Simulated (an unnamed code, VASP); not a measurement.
**Si: VASP beside the unnamed code**

Wanted: the spread between two codes on one cell, functional and k mesh.

Calculated with the unnamed code; plane waves, with VASP 6.6.1 beside it; zone-centre phonons at LDA.

**1. Starting point**

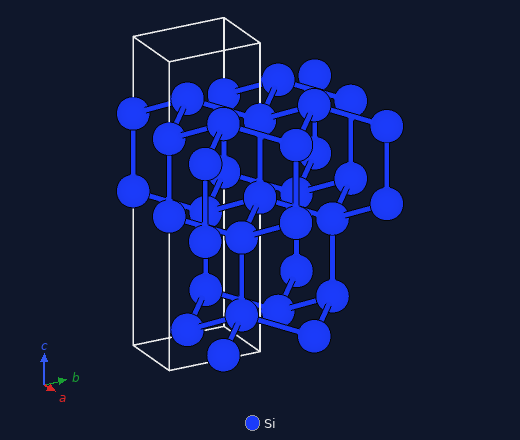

The starting structure, seen slightly off an axis (silicon blue). 2×2×1 cells are drawn. Some periodic images of atoms are drawn too.

Structure file:

```cif
data_structure
_symmetry_space_group_name_H-M 'R-3m:H'
_symmetry_Int_Tables_number 166
_cell_length_a 3.8591
_cell_length_b 3.8591
_cell_length_c 9.3068
_cell_angle_alpha 90.000
_cell_angle_beta 90.000
_cell_angle_gamma 120.000
_cell_volume 120.03
loop_
_atom_site_label
_atom_site_type_symbol
_atom_site_symmetry_multiplicity
_atom_site_Wyckoff_symbol
_atom_site_fract_x
_atom_site_fract_y
_atom_site_fract_z
_atom_site_occupancy
Si1 Si 6 c 0.33333 0.66667 0.04095 1
```

**2. VASP: zone-centre phonons, LDA**

Second derivatives magnify differences that forces hide, and they need a tight electronic threshold.

Lines of VASP's logs that name or quote its potential files are left out.

File INCAR:

```
SYSTEM = Si
PREC = Accurate
ENCUT = 500
EDIFF = 1E-08
NELM = 100
ISMEAR = 0
SIGMA = 0.03
LREAL = .FALSE.
ALGO = Normal
GGA = CA
NBANDS = 18
LORBIT = 11
LWAVE = .FALSE.
LCHARG = .FALSE.
KPAR = 8
IBRION = 6
NFREE = 2
POTIM = 0.015
NSW = 1
ISIF = 2
```

File POSCAR:

```
Si
1.0
    3.8591089672      0.0000000000      0.0000000000
   -1.9295544835      3.3420864020      0.0000000000
    0.0000000000      0.0000000000      9.3068081828
Si
6
Direct
    0.0000000000      0.0000000000      0.4992810214
    0.6666666700      0.3333333300      0.8326143514
    0.3333333300      0.6666666700      0.1659476914
    0.0000000000      0.0000000000      0.7507189786
    0.6666666700      0.3333333300      0.0840523086
    0.3333333300      0.6666666700      0.4173856486
```

File KPOINTS:

```
Automatic mesh
0
Gamma
6 6 4
0 0 0
```

PAW data sets: Si (LDA family, release 64).

Launch:

```sh
$ mpirun -np 8 vasp_std
```

Numbers of over 12 decimals in the logs are rounded to 6 here.

The log of the run:

```text
[banner, memory and clock lines left out]
running    8 mpi-ranks, on    1 nodes
 distrk:  each k-point on    1 cores,    8 groups
 distr:  one band on    1 cores,    1 groups

 POSCAR found type information on POSCAR Si
 POSCAR found :  1 types and       6 ions
|                                                                             |
|           W    W    AA    RRRRR   N    N  II  N    N   GGGG   !!!           |
|           W    W   A  A   R    R  NN   N  II  NN   N  G    G  !!!           |
|           W    W  A    A  R    R  N N  N  II  N N  N  G       !!!           |
|           W WW W  AAAAAA  RRRRR   N  N N  II  N  N N  G  GGG   !            |
|           WW  WW  A    A  R   R   N   NN  II  N   NN  G    G                |
|           W    W  A    A  R    R  N    N  II  N    N   GGGG   !!!           |
|                                                                             |
|     For optimal performance we recommend to set                             |
|       NCORE = 2 up to number-of-cores-per-socket                            |
|     NCORE specifies how many cores store one orbital (NPAR=cpu/NCORE).      |
|     This setting can greatly improve the performance of VASP for DFT.       |
|     The default, NCORE=1 might be grossly inefficient on modern             |
|     multi-core architectures or massively parallel machines. Do your        |
|     Unfortunately you need to use the default for GW and RPA                |
|     calculations (for HF NCORE is supported but not extensively tested      |
|     yet).                                                                   |
|                                                                             |

 LDA part: xc-table for (Slater(with rela. corr.)+CA(PZ))
 , standard interpolation
 POSCAR, INCAR and KPOINTS ok, starting setup
 FFT: planning ... GRIDC
 FFT: planning ... GRID_SOFT
 FFT: planning ... GRID
 WAVECAR not read
 entering main loop
       N       E                     dE             d eps       ncg     rms          rms(c)
DAV:   1     0.481660367646E+02    0.48166E+02   -0.93387E+03   864   0.106E+03
DAV:   2    -0.329571976320E+02   -0.81123E+02   -0.78770E+02  1132   0.151E+02
DAV:   3    -0.364607450651E+02   -0.35035E+01   -0.34892E+01  1156   0.310E+01
DAV:   4    -0.365005563514E+02   -0.39811E-01   -0.39777E-01  1156   0.414E+00
DAV:   5    -0.365013152292E+02   -0.75888E-03   -0.75863E-03  1190   0.520E-01    0.870E+00
DAV:   6    -0.359552340128E+02    0.54608E+00   -0.29409E-01   992   0.235E+00    0.524E+00
DAV:   7    -0.357074679510E+02    0.24777E+00   -0.58261E-01   994   0.335E+00    0.356E-01
DAV:   8    -0.357069450108E+02    0.52294E-03   -0.35629E-02  1006   0.101E+00    0.114E-01
DAV:   9    -0.357068610805E+02    0.83930E-04   -0.94477E-04  1164   0.169E-01    0.967E-02
DAV:  10    -0.357069047958E+02   -0.43715E-04   -0.57044E-05  1062   0.426E-02    0.418E-02
DAV:  11    -0.357069034735E+02    0.13223E-05   -0.66088E-06  1184   0.139E-02    0.720E-03
DAV:  12    -0.357069034890E+02   -0.15538E-07   -0.17261E-07  1196   0.243E-03    0.758E-03
DAV:  13    -0.357069035801E+02   -0.91039E-07   -0.97075E-08  1076   0.179E-03    0.325E-03
DAV:  14    -0.357069035706E+02    0.94431E-08   -0.17267E-08   708   0.740E-04
   1 F= -.35706904E+02 E0= -.35706904E+02  d E =-.545788E-12
[...]
2 F= -.35705468E+02 E0= -.35705468E+02  d E =-.304535E-13
[...]
3 F= -.35705468E+02 E0= -.35705468E+02  d E =-.304253E-13
[...]
4 F= -.35705246E+02 E0= -.35705246E+02  d E =-.101234E-17
 Finite differences progress:
  Degree of freedom:   2/  2
  Displacement:        1/  2
  Total:               3/  4
 bond charge predicted
       N       E                     dE             d eps       ncg     rms          rms(c)
DAV:   1    -0.357048866179E+02    0.35982E-03   -0.21285E-01   864   0.239E+00    0.233E-01
DAV:   2    -0.357054130973E+02   -0.52648E-03   -0.10304E-02  1226   0.647E-01    0.836E-02
DAV:   3    -0.357053187542E+02    0.94343E-04   -0.49714E-04  1236   0.133E-01    0.425E-02
DAV:   4    -0.357052975253E+02    0.21229E-04   -0.89847E-05  1228   0.546E-02    0.195E-02
DAV:   5    -0.357052945336E+02    0.29917E-05   -0.11003E-05  1360   0.220E-02    0.714E-03
DAV:   6    -0.357052944082E+02    0.12537E-06   -0.31539E-06  1164   0.998E-03    0.454E-03
DAV:   7    -0.357052944315E+02   -0.23287E-07   -0.27809E-07  1100   0.275E-03    0.433E-03
DAV:   8    -0.357052944315E+02   -0.11369E-10   -0.29598E-09   738   0.378E-04
   5 F= -.35705294E+02 E0= -.35705294E+02  d E =-.456625E-17
 Finite differences progress:
  Degree of freedom:   2/  2
  Displacement:        2/  2
  Total:               4/  4
```

From OUTCAR (step 2):

```text
ion  position               nearest neighbor table
   1  0.000  0.000  0.499-   4 2.34   6 2.35   6 2.35   6 2.35
   2  0.667  0.333  0.833-   5 2.34   4 2.35   4 2.35   4 2.35
   3  0.333  0.667  0.166-   6 2.34   5 2.35   5 2.35   5 2.35
   4  0.000  0.000  0.751-   1 2.34   2 2.35   2 2.35   2 2.35
   5  0.667  0.333  0.084-   2 2.34   3 2.35   3 2.35   3 2.35
   6  0.333  0.667  0.417-   3 2.34   1 2.35   1 2.35   1 2.35

  LATTYP: Found a hexagonal cell.
 ALAT       =     3.8591089672
 C/A-ratio  =     2.4116469014

 Subroutine GETGRP returns: Found 12 space group operations
 (whereof  6 operations were pure point group operations)

The static configuration has the point symmetry C_3v.
 The point group associated with its full space group is D_3d.

 Found     24 irreducible k-points:

   k-points           NKPTS =     24   k-points in BZ     NKDIM =     24   number of bands    NBANDS=     18

   dimension x,y,z NGX =    28 NGY =   28 NGZ =   70
   dimension x,y,z NGXF=    56 NGYF=   56 NGZF=  140

   ENCUT  =  500.0 eV  36.75 Ry    6.06 a.u.   7.04  7.04 16.97*2*pi/ulx,y,z

   NELECT =      24.0000    total number of electrons

 k-points in reciprocal lattice and weights: Automatic mesh
   0.00000000  0.00000000  0.00000000       0.007
   0.16666667  0.00000000  0.00000000       0.042
   0.33333333  0.00000000  0.00000000       0.042
   0.50000000  0.00000000  0.00000000       0.021
   0.16666667  0.16666667  0.00000000       0.042
   0.33333333  0.16666667  0.00000000       0.083
   0.33333333  0.33333333  0.00000000       0.014
   0.00000000  0.00000000  0.25000000       0.014
   0.16666667  0.00000000  0.25000000       0.042
[...]
0.33333333  0.16666667  0.50000000       0.083
   0.33333333  0.33333333  0.50000000       0.014

 average (electrostatic) potential at core
       1 -84.8956       2 -84.8703       3 -84.8709       4 -84.8753       5 -84.8716
       6 -84.8899

 E-fermi :   6.0716

 k-point     1 :       0.0000    0.0000    0.0000
  band No.  band energies     occupation
    ...
      8       4.7115      2.00000
      9       4.7115      2.00000
     10       5.7216      2.00000
     11       5.7216      2.00000
     12       5.9049      2.00000
     13       7.2642      0.00000
     14       7.2967      0.00000
     15       8.2563      0.00000
     16       8.2563      0.00000
     17       8.3515      0.00000
    ...

 k-point     2 :       0.1667    0.0000    0.0000
  band No.  band energies     occupation
    ...
      8       3.6702      2.00000
      9       3.8778      2.00000
     10       4.6618      2.00000
     11       5.0656      2.00000
     12       5.4100      2.00000
     13       7.6184      0.00000
     14       8.2263      0.00000
     15       8.2699      0.00000
     16       8.8567      0.00000
     17       9.1864      0.00000
    ...

 k-point     3 :       0.3333    0.0000    0.0000
  band No.  band energies     occupation
    ...
      8       2.6765      2.00000
      9       3.1279      2.00000
     10       4.1558      2.00000
     11       4.2848      2.00000
     12       4.2868      2.00000
     13       6.5878      0.00000
     14       7.7669      0.00000
     15       7.8277      0.00000
     16       8.0295      0.00000
     17       9.3690      0.00000
    ...

  FREE ENERGIE OF THE ION-ELECTRON SYSTEM (eV)
  ---------------------------------------------------
  free  energy   TOTEN  =       -35.7052944315 eV

  energy  without entropy=      -35.7052944315  energy(sigma->0) =      -35.70529443

 Eigenvectors and eigenvalues of the dynamical matrix
 ----------------------------------------------------

   1 f  =   15.246469 THz    95.796391 2PiTHz  508.567468 cm-1    63.054301 meV
             X         Y         Z           dx          dy          dz
      0.000000  0.000000  4.646713    -0.000000    0.000000    0.408248
      1.929555  1.114029  7.748982    -0.000000    0.000000    0.408248
     -0.000000  2.228058  1.544443    -0.000000    0.000000    0.408248
      0.000000  0.000000  6.986798     0.000000   -0.000000   -0.408248
      1.929555  1.114029  0.782259     0.000000   -0.000000   -0.408248
     -0.000000  2.228058  3.884528     0.000000   -0.000000   -0.408248

   2 f  =   15.122625 THz    95.018255 2PiTHz  504.436472 cm-1    62.542123 meV
             X         Y         Z           dx          dy          dz
      0.000000  0.000000  4.646713    -0.046284   -0.405616   -0.000000
      1.929555  1.114029  7.748982    -0.046284   -0.405616    0.000000
     -0.000000  2.228058  1.544443    -0.046284   -0.405616    0.000000
      0.000000  0.000000  6.986798     0.046284    0.405616    0.000000
      1.929555  1.114029  0.782259     0.046284    0.405616   -0.000000
     -0.000000  2.228058  3.884528     0.046284    0.405616   -0.000000

   3 f  =   15.122625 THz    95.018255 2PiTHz  504.436471 cm-1    62.542123 meV
             X         Y         Z           dx          dy          dz
      0.000000  0.000000  4.646713     0.405616   -0.046284   -0.000000
      1.929555  1.114029  7.748982     0.405616   -0.046284    0.000000
     -0.000000  2.228058  1.544443     0.405616   -0.046284    0.000000
      0.000000  0.000000  6.986798    -0.405616    0.046284   -0.000000
      1.929555  1.114029  0.782259    -0.405616    0.046284   -0.000000
     -0.000000  2.228058  3.884528    -0.405616    0.046284   -0.000000

   4 f  =   14.479108 THz    90.974921 2PiTHz  482.971068 cm-1    59.880754 meV
             X         Y         Z           dx          dy          dz
      0.000000  0.000000  4.646713    -0.065378   -0.572943    0.000000
      1.929555  1.114029  7.748982     0.035458    0.310741    0.000000
     -0.000000  2.228058  1.544443     0.029919    0.262202    0.000000
      0.000000  0.000000  6.986798    -0.032582   -0.285532   -0.000000
      1.929555  1.114029  0.782259    -0.032874   -0.288094    0.000000
     -0.000000  2.228058  3.884528     0.065456    0.573626   -0.000000

   5 f  =   14.479108 THz    90.974921 2PiTHz  482.971068 cm-1    59.880754 meV
             X         Y         Z           dx          dy          dz
      0.000000  0.000000  4.646713    -0.003198   -0.028024    0.000000
      1.929555  1.114029  7.748982    -0.055020   -0.482171   -0.000000
     -0.000000  2.228058  1.544443     0.058218    0.510195   -0.000000
      0.000000  0.000000  6.986798     0.056771    0.497514   -0.000000
      1.929555  1.114029  0.782259    -0.056602   -0.496035    0.000000
     -0.000000  2.228058  3.884528    -0.000169   -0.001479    0.000000

   6 f  =   14.479108 THz    90.974921 2PiTHz  482.971068 cm-1    59.880754 meV
             X         Y         Z           dx          dy          dz
      0.000000  0.000000  4.646713    -0.572186    0.065291    0.000000
      1.929555  1.114029  7.748982     0.321289   -0.036662   -0.000000
     -0.000000  2.228058  1.544443     0.250897   -0.028629   -0.000000
      0.000000  0.000000  6.986798    -0.296425    0.033825   -0.000000
      1.929555  1.114029  0.782259    -0.277094    0.031619    0.000000
     -0.000000  2.228058  3.884528     0.573519   -0.065443    0.000000

   7 f  =   14.479108 THz    90.974921 2PiTHz  482.971068 cm-1    59.880754 meV
             X         Y         Z           dx          dy          dz
      0.000000  0.000000  4.646713     0.040641   -0.004637    0.000000
      1.929555  1.114029  7.748982     0.475207   -0.054226   -0.000000
     -0.000000  2.228058  1.544443    -0.515848    0.058863   -0.000000
      0.000000  0.000000  6.986798    -0.491102    0.056039   -0.000000
      1.929555  1.114029  0.782259     0.502263   -0.057313    0.000000
     -0.000000  2.228058  3.884528    -0.011161    0.001273   -0.000000

   8 f  =   13.708679 THz    86.134171 2PiTHz  457.272314 cm-1    56.694516 meV
             X         Y         Z           dx          dy          dz
      0.000000  0.000000  4.646713     0.000000   -0.000000    0.094738
      1.929555  1.114029  7.748982    -0.000000   -0.000000    0.445854
     -0.000000  2.228058  1.544443    -0.000000   -0.000000   -0.540592
      0.000000  0.000000  6.986798     0.000000    0.000000   -0.484462
      1.929555  1.114029  0.782259    -0.000000    0.000000   -0.029747
     -0.000000  2.228058  3.884528    -0.000000    0.000000    0.514210

   9 f  =   13.708679 THz    86.134171 2PiTHz  457.272314 cm-1    56.694516 meV
             X         Y         Z           dx          dy          dz
      0.000000  0.000000  4.646713    -0.000000    0.000000   -0.569524
      1.929555  1.114029  7.748982     0.000000    0.000000    0.366808
     -0.000000  2.228058  1.544443     0.000000    0.000000    0.202717
      0.000000  0.000000  6.986798    -0.000000   -0.000000    0.314054
      1.929555  1.114029  0.782259     0.000000   -0.000000   -0.576583
     -0.000000  2.228058  3.884528     0.000000   -0.000000    0.262530

  10 f  =    8.639205 THz    54.281725 2PiTHz  288.172856 cm-1    35.728864 meV
             X         Y         Z           dx          dy          dz
      0.000000  0.000000  4.646713     0.000000    0.000000   -0.094561
      1.929555  1.114029  7.748982     0.000000   -0.000000    0.540529
     -0.000000  2.228058  1.544443     0.000000   -0.000000   -0.445968
      0.000000  0.000000  6.986798     0.000000   -0.000000    0.356845
      1.929555  1.114029  0.782259     0.000000   -0.000000    0.214638
     -0.000000  2.228058  3.884528     0.000000   -0.000000   -0.571483

  11 f  =    8.639205 THz    54.281725 2PiTHz  288.172856 cm-1    35.728864 meV
             X         Y         Z           dx          dy          dz
      0.000000  0.000000  4.646713    -0.000000   -0.000000    0.569554
      1.929555  1.114029  7.748982     0.000000   -0.000000   -0.202885
     -0.000000  2.228058  1.544443     0.000000   -0.000000   -0.366669
      0.000000  0.000000  6.986798     0.000000   -0.000000    0.453867
      1.929555  1.114029  0.782259     0.000000   -0.000000   -0.535970
     -0.000000  2.228058  3.884528    -0.000000   -0.000000    0.082103

  12 f  =    2.996201 THz    18.825687 2PiTHz   99.942512 cm-1    12.391287 meV
             X         Y         Z           dx          dy          dz
      0.000000  0.000000  4.646713    -0.008820   -0.077352   -0.000000
      1.929555  1.114029  7.748982     0.060583    0.530914    0.000000
     -0.000000  2.228058  1.544443    -0.051764   -0.453563    0.000000
      0.000000  0.000000  6.986798     0.061778    0.541382   -0.000000
      1.929555  1.114029  0.782259    -0.049634   -0.434902    0.000000
     -0.000000  2.228058  3.884528    -0.012144   -0.106480    0.000000

  13 f  =    2.996201 THz    18.825687 2PiTHz   99.942512 cm-1    12.391287 meV
             X         Y         Z           dx          dy          dz
      0.000000  0.000000  4.646713     0.064866    0.568388    0.000000
      1.929555  1.114029  7.748982    -0.024787   -0.217206   -0.000000
     -0.000000  2.228058  1.544443    -0.040079   -0.351182   -0.000000
      0.000000  0.000000  6.986798    -0.021638   -0.189615   -0.000000
      1.929555  1.114029  0.782259    -0.042688   -0.374043   -0.000000
     -0.000000  2.228058  3.884528     0.064326    0.563658   -0.000000
    [... 42 further lines ...]
      0.000000  0.000000  6.986798    -0.031193    0.407039    0.003615
      1.929555  1.114029  0.782259    -0.031193    0.407039    0.003615
     -0.000000  2.228058  3.884528    -0.031193    0.407039    0.003615

 ELASTIC MODULI CONTR FROM IONIC RELAXATION (kBar)
 Direction    XX          YY          ZZ          XY          YZ          ZX
 --------------------------------------------------------------------------------
 XX        -248.1339     86.8285    183.9570     -0.0000   -114.0529     -0.0000
 YY          86.8285   -248.1339    183.9570     -0.0000    114.0529      0.0000
 ZZ         183.9570    183.9570   -419.5789      0.0000     -0.0000     -0.0000
 XY          -0.0000     -0.0000      0.0000   -167.4812      0.0000   -114.0529
 YZ        -114.0529    114.0529     -0.0000      0.0000    -77.6688     -0.0000
 ZX          -0.0000      0.0000     -0.0000   -114.0529     -0.0000    -77.6688
 --------------------------------------------------------------------------------

 total charge
# of ion       s       p       d       tot
------------------------------------------
    1        0.757   0.948   0.000   1.706
    2        0.757   0.948   0.000   1.706
    3        0.757   0.948   0.000   1.706
    4        0.757   0.948   0.000   1.706
    5        0.757   0.948   0.000   1.706
    6        0.757   0.948   0.000   1.706
--------------------------------------------------
tot          4.545   5.690   0.000  10.235

[... 3 further parts left out ...]
```

(Part 1 of 2 ends here.)

[Lines on the potential files, build, host, timing and source positions are cut from VASP's logs without a mark.]

[Logs are printed without paths, hosts, clocks, repeated set-up lines and the standing remarks that a program may print on its own settings, such as how far it seeks lower states.]

[Hosts, paths, dates, database ids (printed as entryN), source tags and the programs' standing remarks are cut or masked in the printed files.]
